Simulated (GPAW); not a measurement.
# C on a N site in YN: the C K absorption edge, part 3 of 3

What would an atomic-resolution core-loss or X-ray measurement see at and around this defect? System: C on a N site in YN.

GPAW 26.7.0; X-ray absorption from dipole matrix elements to empty bands, plane-wave PAW PBE.

So far. Step 5 (Spectrum with XCH, C atom 9): Main maxima below 24 eV (height): 2.4 eV (0.71), 4.1 eV (1.33), 5.9 eV (2.25), 9.9 eV (2.19) and 12.6 eV (1.40). A K edge sees empty p states; the first features are C p mixed into the empty d states of the Y neighbours, and the broad ones above probably into the cations' higher empty bands. Step 5 (Spectrum with XCH, C atom 9): The total-energy difference is 279.29 eV. The functional leaves an error of a few eV in such absolute values.

## Step 7: Spectrum with XCH, N atom 16

The holes are 6.9 Å apart. The excited electron is kept in the cell, where it fills the lowest empty states and screens the hole. After the field has converged, empty bands are computed with the density fixed and the dipole matrix elements are summed.

The absorber has 6 Y at 2.43 Å (octahedral; 4.9 Å from the defect atom).

File xas.py:

```python
import numpy as np
from ase import Atoms
from ase.parallel import parprint, paropen
from gpaw import GPAW, PW, FermiDirac, Mixer, MixerDif, setup_paths
from gpaw.test import gen
setup_paths.insert(0, '.')
gen('N', name='fch1s', xcname='PBE', corehole=(1, 0, 1), write_xml=True)
from gpaw.mpi import world
world.barrier()

atoms = Atoms('Y8CN7',
    cell=[[0, 4.877, 4.877],
     [4.877, 0, 4.877],
     [4.877, 4.877, 0]],
    scaled_positions=[[0, 0, 0],
     [0.9987173, 0.9987173, 0.5012827],
     [0.9987173, 0.5012827, 0.9987173],
     [0.5012827, 0.9987173, 0.9987173],
     [0.9987173, 0.5012827, 0.5012827],
     [0.5012827, 0.9987173, 0.5012827],
     [0.5012827, 0.5012827, 0.9987173],
     [0.5, 0.5, 0.5],
     [0.25, 0.25, 0.25],
     [0.2500067, 0.2500067, 0.7499933],
     [0.2500067, 0.7499933, 0.2500067],
     [0.7499933, 0.2500067, 0.2500067],
     [0.2500067, 0.7499933, 0.7499933],
     [0.7499933, 0.2500067, 0.7499933],
     [0.7499933, 0.7499933, 0.2500067],
     [0.75, 0.75, 0.75]],
    magmoms=[0.0, 0.0, 0.0, 0.0, 0.0, 0.0, 0.0, 0.0, 0.5, 0.0, 0.0, 0.0, 0.0, 0.0, 0.0, 0.0],
    pbc=True)
atoms.calc = calc = GPAW(legacy_gpaw=True, mode=PW(450, force_complex_dtype=True), xc='PBE', setups={15: 'fch1s'},
    kpts={'size': (3, 3, 3), 'gamma': True}, occupations=FermiDirac(0.1),
    charge=-1, mixer=MixerDif(0.05, 8, 50), maxiter=150,
    convergence={'density': 0.0001, 'eigenstates': 1e-6}, txt='scf.txt')
energy = atoms.get_potential_energy() + calc.get_reference_energy()
ef = calc.get_fermi_level()
out = dict(energy=energy, fermi=ef, forces=atoms.get_forces().tolist(), magmoms=atoms.get_magnetic_moments().tolist())
parprint(f'all-electron energy {energy:.4f} eV, Fermi level {ef:.4f} eV')
ev = np.array([[calc.get_eigenvalues(k, s) for k in range(len(calc.get_ibz_k_points()))] for s in range(calc.get_number_of_spins())])
out['homo'], out['lumo'], out['counts'] = ev[ev < ef].max(), ev[ev > ef].min(), sorted(set((ev < ef).sum((0, 2)).tolist()))
out['filled'] = (ev[:, 0] < ef).sum(1).tolist()

from ase.units import Ha
from gpaw.xas import dipole_matrix_elements
nb = int(calc.get_number_of_electrons() / 2) + 150
top, nb = nb, nb + 8 + nb // 12
nscf = calc.fixed_density(kpts={'size': (3, 3, 3), 'gamma': True}, nbands=nb,
    convergence={'bands': top, 'eigenstates': 5e-3}, maxiter=60, txt='nscf.txt')
cell = atoms.cell.array
ops = [cell.T @ U.T @ np.linalg.inv(cell.T) for U in nscf.wfs.kd.symmetry.op_scc]
E = np.arange(-6, 28, 0.1)
fwhm = np.interp(E, [4, 25], [0.9, 3.5])
Y, X, zero, highest = 0, 0, 1e9, 1e9
for spin in range(nscf.get_number_of_spins()):
    wfs = nscf.wfs
    mine = wfs.bd.get_slice()  # this rank's bands
    A = dipole_matrix_elements(wfs.setups[15])
    eps = np.zeros((wfs.kd.nibzkpts, nb))
    d = np.zeros((3, A.shape[1], wfs.kd.nibzkpts, nb), complex)
    for kpt in wfs.kpt_u:
        if kpt.s == spin and 15 in kpt.P_ani:
            eps[kpt.k, mine] = kpt.eps_n * Ha
            d[:, :, kpt.k, mine] = (kpt.weight * wfs.nspins / 2) ** 0.5 * np.inner(A, kpt.P_ani[15])
    world.sum(eps)
    world.sum(d)
    T = np.einsum('amkn,bmkn->abkn', d, d.conj()).real
    T = sum(np.einsum('ai,ijkn,bj->abkn', R, T, R) for R in ops) / len(ops)
    empty = eps > ef
    zero, highest = min(zero, eps[empty].min()), min(highest, eps[:, top - 1].min())
    lines = [(eps, T, empty)] if spin == 0 else lines + [(eps, T, empty)]
for eps, T, empty in lines:
    f = np.einsum('aakn->akn', T).reshape(3, -1)
    x = eps.ravel() - zero
    w = np.interp(x, E, fwhm) / 2.35482
    g = np.exp(-0.5 * ((E[:, None] - x) / w) ** 2) / (w * (2 * np.pi) ** 0.5)
    Y = Y + (f * empty.ravel()) @ g.T
    X = X + (f * ~empty.ravel()) @ g.T
out.update(E=E.round(2).tolist(), xas=Y.tolist(), xes=X.tolist(), zero=zero, valid=highest - zero, nk=len(eps), nb=nb)
for i in range(0, len(E), 10):
    parprint(f'{E[i]:7.2f}', *(f'{v:10.3e}' for v in Y[:, i]))
import json
with paropen('out.json', 'w') as f:
    json.dump(out, f)
```

Started as:

```sh
$ OMP_NUM_THREADS=1 mpirun -n 4 gpaw python xas.py
```

Numbers of over 12 decimals in the logs are rounded to 6 here.

The program printed:

```text
Input parameters:
  charge: -1
  convergence: {density: 0.0001,
                eigenstates: 1e-06}
  kpts: {gamma: True,
         size: (3, 3, 3)}
  maxiter: 150
  mixer: {backend: pulay,
          beta: 0.05,
          method: difference,
          nmaxold: 8,
          weight: 50}
  mode: {ecut: 450.000000,
         force_complex_dtype: True,
         name: pw}
  occupations: {fixmagmom: False,
[...]
2s:      -1.344151    -1.345632
2p:      -0.921356    -0.925433
*d:                   -0.065555
*f:                   -0.013847
-------------------------------
all-electron energy -747857.2421 eV, Fermi level 8.8709 eV
  -6.00  5.499e-59  5.499e-59  5.499e-59
  -5.00  1.241e-42  1.241e-42  1.241e-42
  -4.00  2.978e-29  2.978e-29  2.978e-29
  -3.00  7.603e-19  7.603e-19  7.603e-19
[...]
26.00  2.774e-04  2.774e-04  2.774e-04
  27.00  1.884e-04  1.884e-04  1.884e-04
[key lines of the parts left out:]
Converged after 20 iterations.
Dipole moment: (1.898711, 1.898711, 1.898711) |e|*Ang
Free energy:   -146.784734
Fermi level: 8.87095
```

Elapsed: 57 s, on 4 MPI ranks of AMD EPYC 9R45, shared host; peak memory 0.76 GiB.

The N K spectrum, N atom 16, excited-electron core hole (neutral cell) (energy from the lowest empty level; intensity scaled to a mean of 1 over the first 20 eV):

```tsv
E (eV)	intensity
-2.0	0.00
-0.5	0.04
1.0	0.30
2.5	0.88
4.0	1.94
5.5	2.53
7.0	0.87
8.5	1.69
10.0	1.86
11.5	1.01
13.0	1.08
14.5	0.53
16.0	0.47
17.5	0.27
19.0	0.31
20.5	0.56
22.0	1.04
23.5	1.61
25.0	1.69
26.5	1.14
```

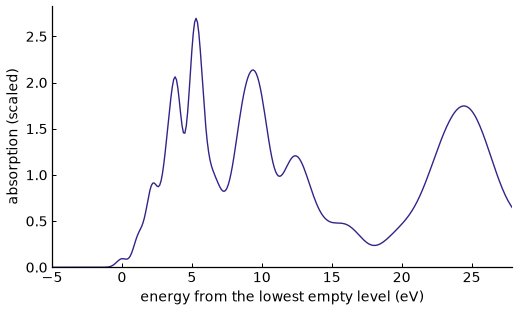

The N K edge, N atom 16, excited-electron core hole (neutral cell): main maxima at 3.8, 5.3 and 9.4 eV.

Main maxima below 24 eV (height): 3.8 eV (2.06), 5.3 eV (2.70), 9.4 eV (2.14) and 12.4 eV (1.21). A K edge sees empty p states; the first features are N p mixed into the empty d states of the Y neighbours, and the broad ones above probably into the cations' higher empty bands.

The total-energy difference is 395.62 eV. The functional leaves an error of a few eV in such absolute values.

## Step 8: Runs not followed above

These runs aren't followed: redraws of a spectrum that repeat one shown, runs with a planted fault or a state judged unsound, or a program's part that gave no sound spectrum.

| program | step | status | elapsed |
| --- | --- | --- | --- |
| GPAW | spectrum with XCH | converged | 1.7 min |

## Step 9: Summary of results

```
absorber and edge                                    : C K, atom 9 of the ground-state input (counted from 1)
surroundings                                         : 6 Y at 2.45 Å (octahedral; the defect atom itself)
highest intensity below 16 eV                        : 5.9 eV above the zero, height 2.25
photon energy of the zero (spin-polarised hole, raw) : 279.3 eV (uncertain by a few eV)
```

What this shows: The C K edge of atom 9, with 6 Y at 2.45 Å (octahedral; the defect atom itself), has its highest intensity of the first 16 eV at 5.9 eV above the zero, near 285 eV in photon energy (uncertain by a few eV), 2.2 times the mean level of the first 20 eV (Gaussian full width 0.9 eV up to 4 eV, rising linearly to 3.5 eV at 25 eV). The hole lies in one spin channel, while the script sums the empty states of both and takes the lower zero; where the two channels are split, this blurs and shifts the curve. The starting moments shrank to 0.00 μB or less, so this is hardly a magnetic state. In so small a cell the defects form an ordered array, and no site is far from one. The mesh is coarse (0.37 Å⁻¹ between points), so small maxima may be mesh ripples. Lifetime broadening is put in by hand, and intensities beyond about 20 eV depend on it and on the partial waves.

[Banner, clock and machine lines of the logs are left out without a mark of their own.]

[Logs are printed without paths, hosts, clocks, repeated set-up lines and the standing remarks that a program may print on its own settings, such as how far it seeks lower states.]

[Hosts, paths, dates, database ids (printed as entryN), source tags and the programs' standing remarks are cut or masked in the printed files.]

[Lists of maxima count a maximum above −3 eV only where it reaches 4 % of the highest in the window and stands out from its surroundings by 2 % of it (1.5 % where it reaches 55 %); shoulders and weaker maxima are passed over, and of the rest the first, up to two pre-edge ones and the few strongest are named.]
